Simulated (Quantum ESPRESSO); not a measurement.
# How the atoms of LiAl₃ vibrate

LiAl₃ (space group Pm3̄m, No. 221). The arrows show how the atoms move in two of the vibrations at the zone centre; half a period later all arrows turn round. Modes computed with LDA in Quantum ESPRESSO by linear response, at the computed lattice constants.

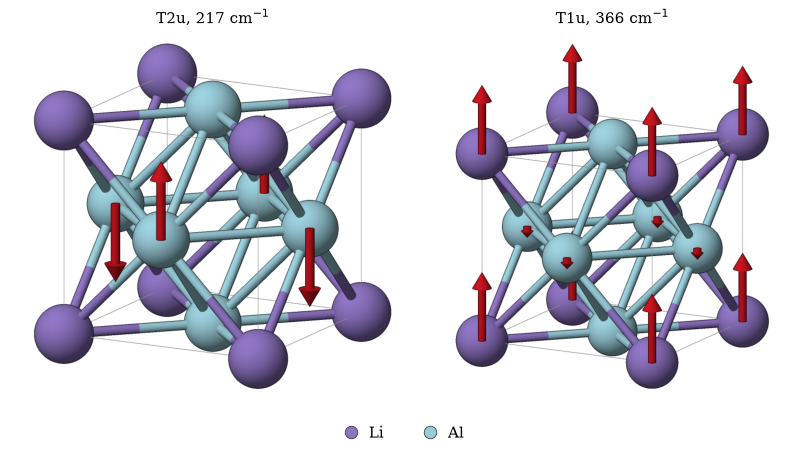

The T2u mode at 217 cm⁻¹ is threefold, so the motion can also point elsewhere; in it only Al atoms move. The T1u mode at 366 cm⁻¹ is threefold, so the motion can also point elsewhere; in it Li has 81 % of the kinetic energy.

The structure is taken as given: this run doesn't tell whether it is the form that the compound takes at room conditions.

Measured cost of this study's runs, whether or not they are used above (LDA, LiAl3, 4 atoms, k-mesh 8×8×8, cutoff 50 Ry), all on 4 MPI ranks of Arm Neoverse V1, shared host:

| program | run | wall time |
| --- | --- | --- |
| Quantum ESPRESSO's pw.x | SCF | 5.5 s |
| Quantum ESPRESSO's ph.x | phonons by linear response | 1.8 min |

Each time is that of one step. Some steps read the files of earlier runs, which need not all be listed here.

[This study's Quantum ESPRESSO runs used version 7.5.]
